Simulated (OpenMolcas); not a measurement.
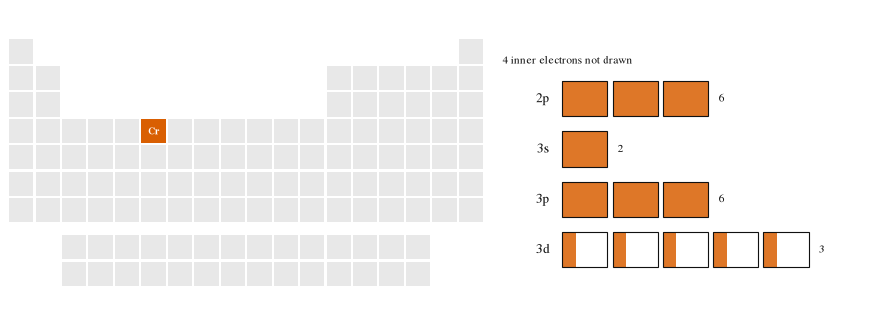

Left, the place of chromium in the periodic table; right, the outer shells of the leading configuration of the lowest level: a box for each of the 2l + 1 orbitals, shaded by the share of the shell that is filled, with the electron count at the right.

# Cr³⁺: multiconfigurational calculation

Cr³⁺, among 4 point charges of −2 e at 1.96 Å, tetrahedron (Td), whose field is part of the energies. Computed at this level: state-averaged SS-CASPT2, IPEA shift 0.25, imaginary shift 0.1 hartree, closed shells 3s 3p correlated, active space 3 electrons in the shell 3d, basis ANO-RCC-VDZP, DKH2 scalar Hamiltonian, spin-orbit coupling by RASSI with atomic mean-field integrals (OpenMolcas).

**Key numbers**

```tsv
quantity	value
outcome	converged; degenerate states are split by up to 235 cm⁻¹
energy of the lowest spin-free term	−1054.50851 hartree
energy of the lowest spin-orbit level	−1054.51014 hartree
CASPT2 correlation energy	−0.2564 hartree
largest spread among components of a term	234.8 cm⁻¹
lowest reference weight	0.948
hardware	1 thread of Arm Neoverse V1, 112 GiB of memory available, shared host
wall time	4.4 s
```

**Notes**

The components of ⁴T1, which symmetry makes degenerate, are split by 235 cm⁻¹ in CASPT2, and those of 5 more by over 50 cm⁻¹. This is an artefact; the levels of such states rest on averages and are uncertain by about as much. Limits: point charges lack covalency, field too small at true ligand charges.

**The input**
```
&GATEWAY
Coord
1

Cr 0.0 0.0 0.0
Basis=ANO-RCC-VDZP
Group=NoSym
NoMove
AngMom=0.0 0.0 0.0
AMFI
XField
4 Angstrom 0
1.131607 1.131607 1.131607 -2.000000
1.131607 -1.131607 -1.131607 -2.000000
-1.131607 1.131607 -1.131607 -2.000000
-1.131607 -1.131607 1.131607 -2.000000
&SEWARD
&RASSCF
FileOrb=start.orb
Symmetry=1
Spin=4
nActEl=3 0 0
Inactive=9
Ras2=5
CIRoot=10 10 1
SDav=10
CIMx=300
Iter=120 100
PrWF=0.3
OrbListing=Nothing
MaxOrb=0
>>> COPY $Project.JobIph JOB001
&RASSCF
FileOrb=start.orb
Symmetry=1
Spin=2
nActEl=3 0 0
Inactive=9
Ras2=5
CIRoot=40 40 1
SDav=40
CIMx=300
Iter=120 100
PrWF=0.3
OrbListing=Nothing
MaxOrb=0
>>> COPY $Project.JobIph JOB002
&RASSI
NrOfJobIphs=2 10 40
1 2 3 4 5 6 7 8 9 10
1 2 3 4 5 6 7 8 9 10 11 12 13 14 15 16 17 18 19 20 21 22 23 24 25 26 27
28 29 30 31 32 33 34 35 36 37 38 39 40
IphNames
JOB001
JOB002
EJob
SpinOrbit
DIPRint=1.0
SOCoupling=1000.0
Subsets=2
Property=9
'ANGMOM' 1 'ANGMOM' 2 'ANGMOM' 3 'MLTPL  1' 1 'MLTPL  1' 2 'MLTPL  1' 3
'AMFI' 1 'AMFI' 2 'AMFI' 3
SOProperty=3
'ANGMOM' 1 'ANGMOM' 2 'ANGMOM' 3
>>> COPY JOB001 $Project.JobIph
&CASPT2
Multistate=10 1 2 3 4 5 6 7 8 9 10
NoMult
Frozen=5
IPEA=0.25
Imaginary=0.1
MaxIter=60
WThr=0.0 0.3 0.05
PrWF=0.5
NoMix
>>> COPY JOB002 $Project.JobIph
&CASPT2
Multistate=40 1 2 3 4 5 6 7 8 9 10 11 12 13 14 15 16 17 18 19 20 21 22
23 24 25 26 27 28 29 30 31 32 33 34 35 36 37 38 39 40
NoMult
Frozen=5
IPEA=0.25
Imaginary=0.1
MaxIter=60
WThr=0.0 0.3 0.05
PrWF=0.5
NoMix
```

The file start.orb holds starting orbitals from an earlier step. A driver script formed the levels outside the program, from RASSI's spin-orbit matrix and the CASPT2 energies (for multi-state variants, the effective Hamiltonian), averaged over the components of each term or state. The log and the time are those of the CASPT2 step.

Run as:
```bash
OMP_NUM_THREADS=1 MOLCAS_MEM=1689 MOLCAS_PROJECT=a pymolcas a.inp > a.log  # once for each step of the input, in one work folder
```

**Output (extracts)**
```
--- CASPT2 ---
Orbital specifications:
      -----------------------

      Symmetry species                           1
                                                 a
      Frozen orbitals                            5
      Inactive orbitals                          4
      Active orbitals                            5
      Secondary orbitals                        20
      Deleted orbitals                           0
      Number of basis functions                 34
Type of calculation                        SS-CASPT2
      Fock operator                              state-specific
      IPEA shift                                 0.25
      Real shift                                 0.00
      Imaginary shift                            0.10
      The input orbitals will be transformed to quasi-canonical
Reference energy:       -1054.2520819946
      E2 (Non-variational):      -0.2558555680
      Shift correction:          -0.0000822824
      E2 (Variational):          -0.2559378504
      Total energy:           -1054.5080198450
      Residual norm:              0.0000002508
      Reference weight:           0.95912
      Contributions to the CASPT2 correlation energy
      Active & Virtual Only:         -0.0161548003
      One Inactive Excited:          -0.1113776694
      Two Inactive Excited:          -0.1283230983
Reference energy:       -1054.2520819946
      E2 (Non-variational):      -0.2562621212
      Shift correction:          -0.0000835509
      E2 (Variational):          -0.2563456721
      Total energy:           -1054.5084276667
      Residual norm:              0.0000003193
      Reference weight:           0.95892
      Contributions to the CASPT2 correlation energy
      Active & Virtual Only:         -0.0162964432
      One Inactive Excited:          -0.1115216248
      Two Inactive Excited:          -0.1284440532
::    CASPT2 Root  1     Total energy:  -1054.50801984
::    CASPT2 Root  2     Total energy:  -1054.50842767
::    CASPT2 Root  3     Total energy:  -1054.50908944
::    CASPT2 Root  4     Total energy:  -1054.50328568
::    CASPT2 Root  5     Total energy:  -1054.50433872
::    CASPT2 Root  6     Total energy:  -1054.50428009
::    CASPT2 Root  7     Total energy:  -1054.48996233
::    CASPT2 Root  8     Total energy:  -1054.43865726
::    CASPT2 Root  9     Total energy:  -1054.43873129
::    CASPT2 Root 10     Total energy:  -1054.43878316
--- CASPT2 ---
Orbital specifications:
      -----------------------

      Symmetry species                           1
                                                 a
      Frozen orbitals                            5
      Inactive orbitals                          4
      Active orbitals                            5
      Secondary orbitals                        20
      Deleted orbitals                           0
      Number of basis functions                 34
Type of calculation                        SS-CASPT2
      Fock operator                              state-specific
      IPEA shift                                 0.25
      Real shift                                 0.00
      Imaginary shift                            0.10
      The input orbitals will be transformed to quasi-canonical
Reference energy:       -1054.1718977156
      E2 (Non-variational):      -0.2657901652
      Shift correction:          -0.0000969972
      E2 (Variational):          -0.2658871624
      Total energy:           -1054.4377848780
      Residual norm:              0.0000001266
      Reference weight:           0.95610
      Contributions to the CASPT2 correlation energy
      Active & Virtual Only:         -0.0198953593
      One Inactive Excited:          -0.1153932278
      Two Inactive Excited:          -0.1305015781
Reference energy:       -1054.1718977156
      E2 (Non-variational):      -0.2657801863
      Shift correction:          -0.0000967268
      E2 (Variational):          -0.2658769131
      Total energy:           -1054.4377746287
      Residual norm:              0.0000001277
      Reference weight:           0.95610
      Contributions to the CASPT2 correlation energy
      Active & Virtual Only:         -0.0198961289
      One Inactive Excited:          -0.1153841130
      Two Inactive Excited:          -0.1304999444
::    CASPT2 Root  1     Total energy:  -1054.43778488
::    CASPT2 Root  2     Total energy:  -1054.43777463
::    CASPT2 Root  3     Total energy:  -1054.43925648
::    CASPT2 Root  4     Total energy:  -1054.43934897
::    CASPT2 Root  5     Total energy:  -1054.43932776
::    CASPT2 Root  6     Total energy:  -1054.43648135
::    CASPT2 Root  7     Total energy:  -1054.43646525
::    CASPT2 Root  8     Total energy:  -1054.43662855
::    CASPT2 Root  9     Total energy:  -1054.43428142
::    CASPT2 Root 10     Total energy:  -1054.41680229
::    CASPT2 Root 11     Total energy:  -1054.41672755
::    CASPT2 Root 12     Total energy:  -1054.41703305
::    CASPT2 Root 13     Total energy:  -1054.40807827
::    CASPT2 Root 14     Total energy:  -1054.40826107
::    CASPT2 Root 15     Total energy:  -1054.40824262
::    CASPT2 Root 16     Total energy:  -1054.40968842
::    CASPT2 Root 17     Total energy:  -1054.40950882
::    CASPT2 Root 18     Total energy:  -1054.40974671
::    CASPT2 Root 19     Total energy:  -1054.40528199
::    CASPT2 Root 20     Total energy:  -1054.40557729
::    CASPT2 Root 21     Total energy:  -1054.40062467
::    CASPT2 Root 22     Total energy:  -1054.40067099
::    CASPT2 Root 23     Total energy:  -1054.40068424
::    CASPT2 Root 24     Total energy:  -1054.40892994
::    CASPT2 Root 25     Total energy:  -1054.40907472
::    CASPT2 Root 26     Total energy:  -1054.40583734
::    CASPT2 Root 27     Total energy:  -1054.40579306
::    CASPT2 Root 28     Total energy:  -1054.40585660
::    CASPT2 Root 29     Total energy:  -1054.34488841
::    CASPT2 Root 30     Total energy:  -1054.34504151
```

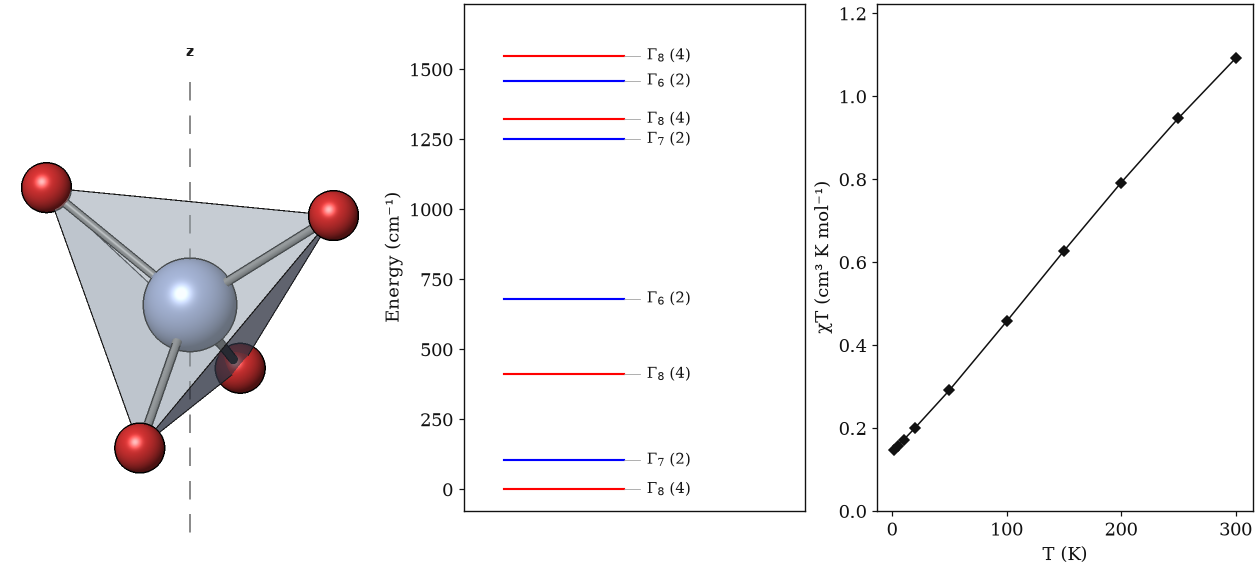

Cr³⁺ (3d³) among 4 point charges of −2 e at 1.96 Å, arranged as: tetrahedron (Td), with its levels and susceptibility. Labels give the representation in O, Td, D4 or D3 as the site allows (double group for half-integer spin) where it could be assigned and, in brackets, the degeneracy; spin-free states, where drawn, share the zero of the spin-orbit levels. Powder susceptibility by Van Vleck's formula. The ground level is Γ₈, 4-fold degenerate, 100 % from states of spin multiplicity 4. The next level lies at 105 cm⁻¹ (Γ₇). χT is 0.148 cm³ K mol⁻¹ at 2 K and 1.09 at 300 K, an effective moment of 2.96 μB.
